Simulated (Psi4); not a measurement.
**PF3 (phosphorus trifluoride) at HF/3-21G**

Aim: the energy change on altering one bond length of PF3 (phosphorus trifluoride) at HF/3-21G, from 2 runs. 

The calculation is run with Psi4 1.11.

1 further run of the same task is left out (set aside as unsound or not needed).

**Measured values to compare with.**

NIST CCCBDB quotes, for the gas: dipole moment 1.03 D.

How close the calculation comes is told below.

## 1. The structure to begin with

PF3 has 4 atoms, charge 0, and is taken as a singlet. As SMILES, `FP(F)F`. The shape is that of a PBE0-D4/def2-TZVP optimisation.

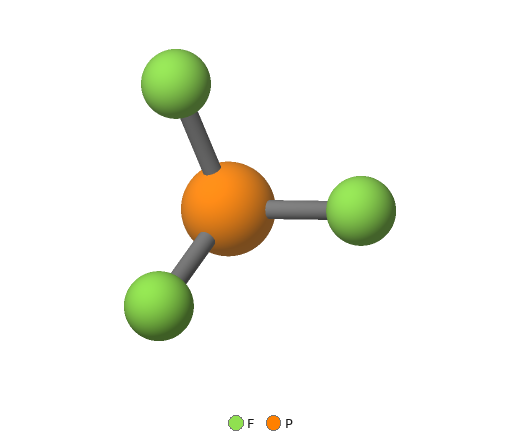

The structure, seen from a chosen angle (fluorine green, phosphorus orange).

## 2. A single-point energy at HF/3-21G

Input file calc.py:

```python
import psi4

psi4.set_memory('1600 MB')
psi4.set_num_threads(1)
psi4.set_output_file('psi4.out', False)

m = psi4.geometry("""
0 1
F
P 1 1.571562
F 2 1.571637 1 97.55244
F 2 1.571572 1 97.55123 3 -98.70229
symmetry c1
""")

psi4.set_options({
    'puream': True,
    'e_convergence': 1e-09,
    'd_convergence': 1e-08,
    'scf_type': 'pk',
})

energy_value, wavefunction = psi4.energy("hf/3-21G", molecule=m, return_wfn=True)
psi4.oeprop(wavefunction, "WIBERG_LOWDIN_INDICES", "QUADRUPOLE", "MAYER_INDICES")
print('E =', round(energy_value, 9))
for k, v in sorted(psi4.core.scalar_variables().items()):
    print(f'{k:45s} {v:18.10f}')
```

Run with:

```
$ python calc.py
```

psi4.out:

```text
[...]
  Running in c1 symmetry.
[...]
  Nuclear repulsion =  190.762116537227286
[...]
  Multiplicity = 1
[...]
  Nalpha       = 21
  Nbeta        = 21
[...]
    Number of basis functions: 40
[...]
   @RHF iter   1:  -635.70168813849511   -5.87398e-01   9.99745e-03 DIIS/ADIIS
[...]
   @RHF iter  11:  -635.77108497696918    6.82121e-13   1.22949e-09 DIIS
[...]
    Orbital Energies [Eh]
    ---------------------
    Doubly Occupied:
       1A    -79.607374     2A    -26.193628     3A    -26.192257
       4A    -26.192241     5A     -7.656531     6A     -5.539784
       7A     -5.539783     8A     -5.536947     9A     -1.685191
      10A     -1.620044    11A     -1.620018    12A     -0.902362
      13A     -0.754413    14A     -0.754411    15A     -0.743033
      16A     -0.685277    17A     -0.685272    18A     -0.651100
      19A     -0.651090    20A     -0.644740    21A     -0.468846
[...]
  @RHF Final Energy:  -635.77108497696918
   => Energetics <=
    Nuclear Repulsion Energy =            190.7621165372272856
    One-Electron Energy =               -1264.4177207563948286
    Two-Electron Energy =                 437.8845192421983370
    Total Energy =                       -635.7710849769691777
[...]
 Multipole Moments:
 ------------------------------------------------------------------------------------
     Multipole            Electronic (a.u.)      Nuclear  (a.u.)        Total (a.u.)
 ------------------------------------------------------------------------------------
 L = 1.  Multiply by 2.5417464519 to convert [e a0] to [Debye]
 Dipole X            :          0.3582511            0.2055119            0.5637629
 Dipole Y            :          0.3076839            0.1764572            0.4841411
 Dipole Z            :          0.2694611            0.1545964            0.4240575
 Magnitude           :                                                    0.8555969
 L = 2.  Multiply by 1.3450342976 to convert [e a0^2] to [Debye ang]
 Quadrupole XX       :        -80.5620535           59.8905011          -20.6715524
 Quadrupole XY       :         26.4629939          -25.6903266            0.7726673
[...]
```

Standard output:

```text
E = -635.771084977
CURRENT ENERGY                                   -635.7710849770
CURRENT REFERENCE ENERGY                         -635.7710849770
DD SOLVATION ENERGY                                 0.0000000000
HF KINETIC ENERGY                                 634.5387123304
HF POTENTIAL ENERGY                             -1270.3097973074
HF TOTAL ENERGY                                  -635.7710849770
HF VIRIAL RATIO                                     2.0019421552
NUCLEAR REPULSION ENERGY                          190.7621165372
ONE-ELECTRON ENERGY                             -1264.4177207564
PCM POLARIZATION ENERGY                             0.0000000000
PE ENERGY                                           0.0000000000
SCF ITERATION ENERGY                             -635.7710849770
SCF ITERATIONS                                     11.0000000000
SCF TOTAL ENERGY                                 -635.7710849770
TWO-ELECTRON ENERGY                               437.8845192422
```

It took 1.2 s on 1 thread of Intel Xeon 6975P-C (Granite Rapids), shared host; peak memory 0.18 GiB.

## 3. The distorted shape: energy and gradient at HF/3-21G

Input file run.py:

```python
import psi4

psi4.set_memory(1600000000)
psi4.set_num_threads(1)
psi4.core.set_output_file('run.log', False)

molecule = psi4.geometry("""
F
P 1 1.571562
F 2 1.571637 1 97.55244
F 2 2.3574 1 97.55122 3 -98.70228
units angstrom
symmetry c1
""")

psi4.set_options({
    'basis': '3-21G',
    'reference': 'rhf',
    'puream': True,
    'e_convergence': 1e-09,
    'd_convergence': 1e-08,
    'scf_type': 'pk',
})

E, wfn = psi4.gradient("scf", return_wfn=True)
psi4.oeprop(wfn, "LOWDIN_CHARGES", "MAYER_INDICES", "MULLIKEN_CHARGES", title="SCF")
print('gradient / Eh bohr^-1')
print(E.np.round(6))
print(f'energy = {wfn.energy():.10f} Eh')
for k, v in sorted(psi4.core.scalar_variables().items()):
    print(f'{k:45s} {v:18.10f}')
```

Run with:

```
$ python run.py
```

run.log:

```text
[...]
  Running in c1 symmetry.
[...]
  Nuclear repulsion =  167.921173593750609
[...]
  Multiplicity = 1
[...]
  Nalpha       = 21
  Nbeta        = 21
[...]
    Number of basis functions: 40
[...]
   @RHF iter   1:  -635.47851833470543   -9.60520e-01   1.38850e-02 ADIIS/DIIS
[...]
   @RHF iter  13:  -635.63882732501042   -2.50111e-12   5.99703e-09 DIIS
[...]
    Orbital Energies [Eh]
    ---------------------
    Doubly Occupied:
       1A    -79.655686     2A    -26.240554     3A    -26.239849
       4A    -26.038015     5A     -7.701491     6A     -5.583982
       7A     -5.582359     8A     -5.581204     9A     -1.704916
      10A     -1.659670    11A     -1.394186    12A     -0.920854
      13A     -0.771146    14A     -0.759827    15A     -0.751737
      16A     -0.704952    17A     -0.687716    18A     -0.578788
      19A     -0.507391    20A     -0.506942    21A     -0.431483
[...]
  @RHF Final Energy:  -635.63882732501042
   => Energetics <=
    Nuclear Repulsion Energy =            167.9211735937506091
    One-Electron Energy =               -1219.1145051049554695
    Two-Electron Energy =                 415.5545041861943787
    Total Energy =                       -635.6388273250104248
[...]
 Multipole Moments:
 ------------------------------------------------------------------------------------
     Multipole            Electronic (a.u.)      Nuclear  (a.u.)        Total (a.u.)
 ------------------------------------------------------------------------------------
 L = 1.  Multiply by 2.5417464519 to convert [e a0] to [Debye]
 Dipole X            :          1.4826359            0.3082733            1.7909092
 Dipole Y            :          0.0724488            0.1607283            0.2331771
 Dipole Z            :          0.0633639            0.1408156            0.2041795
 Magnitude           :                                                    1.8175304
[...]
  -Total Gradient:
     Atom            X                  Y                   Z
    ------   -----------------  -----------------  -----------------
       1        0.005132918441     0.001029090332     0.024160784619
       2        0.086827888807    -0.043367383190    -0.038068649571
       3        0.005132608779     0.024015300286    -0.002145970372
       4       -0.097093416026     0.018322992570     0.016053835322
[...]
  Mulliken Charges: (a.u.)
   Center  Symbol    Alpha    Beta     Spin     Total
       1     F     4.74108  4.74108  0.00000 -0.48216
       2     P     6.79256  6.79256  0.00000  1.41488
       3     F     4.74108  4.74108  0.00000 -0.48216
       4     F     4.72528  4.72528  0.00000 -0.45056
   Total alpha = 21.00000, Total beta = 21.00000, Total charge =  0.00000
  Lowdin Charges: (a.u.)
   Center  Symbol    Alpha    Beta     Spin     Total
       1     F     4.66637  4.66637  0.00000 -0.33274
       2     P     6.95021  6.95021  0.00000  1.09957
[...]
```

On the terminal:

```text
gradient / Eh bohr^-1
[[ 0.005133  0.001029  0.024161]
 [ 0.086828 -0.043367 -0.038069]
 [ 0.005133  0.024015 -0.002146]
 [-0.097093  0.018323  0.016054]]
energy = -635.6388273250 Eh
CURRENT ENERGY                                   -635.6388273250
CURRENT REFERENCE ENERGY                         -635.6388273250
DD SOLVATION ENERGY                                 0.0000000000
HF KINETIC ENERGY                                 634.0152168104
HF POTENTIAL ENERGY                             -1269.6540441354
HF TOTAL ENERGY                                  -635.6388273250
HF VIRIAL RATIO                                     2.0025608384
NUCLEAR REPULSION ENERGY                          167.9211735938
ONE-ELECTRON ENERGY                             -1219.1145051050
PCM POLARIZATION ENERGY                             0.0000000000
PE ENERGY                                           0.0000000000
SCF ITERATION ENERGY                             -635.6388273250
SCF ITERATIONS                                     13.0000000000
SCF TOTAL ENERGY                                 -635.6388273250
TWO-ELECTRON ENERGY                               415.5545041862
```

Run time: 1.1 s. Hardware: 1 thread of Intel Xeon 6975P-C (Granite Rapids), shared host; peak memory 0.18 GiB.

## 4. Summary of results

Level: HF/3-21G.

```
                                                         quantity          value
                                        first shape: total energy  -635.77108 Eh
                                       first shape: dipole moment         2.17 D
                                         first shape: HOMO energy      -12.76 eV
                                         first shape: LUMO energy        4.45 eV
                                       first shape: HOMO–LUMO gap       17.21 eV
                                    distorted shape: total energy  -635.63883 Eh
                                   distorted shape: dipole moment         4.62 D
                                     distorted shape: HOMO energy      -11.74 eV
                                     distorted shape: LUMO energy        0.06 eV
                                   distorted shape: HOMO–LUMO gap       11.80 eV
                        distorted shape: largest force on an atom     5.361 eV/Å
energy change with the P2–F4 bond stretched from 1.572 to 2.357 Å       3.599 eV
```

In words: With the P2–F4 bond stretched from 1.572 to 2.357 Å the energy rises by 3.60 eV (347 kJ/mol). The first shape isn't relaxed at this level, so the change isn't measured from a minimum. The measured dipole moment is 1.03 D (NIST CCCBDB); the computed value is 1.14 D (111 %) too high.
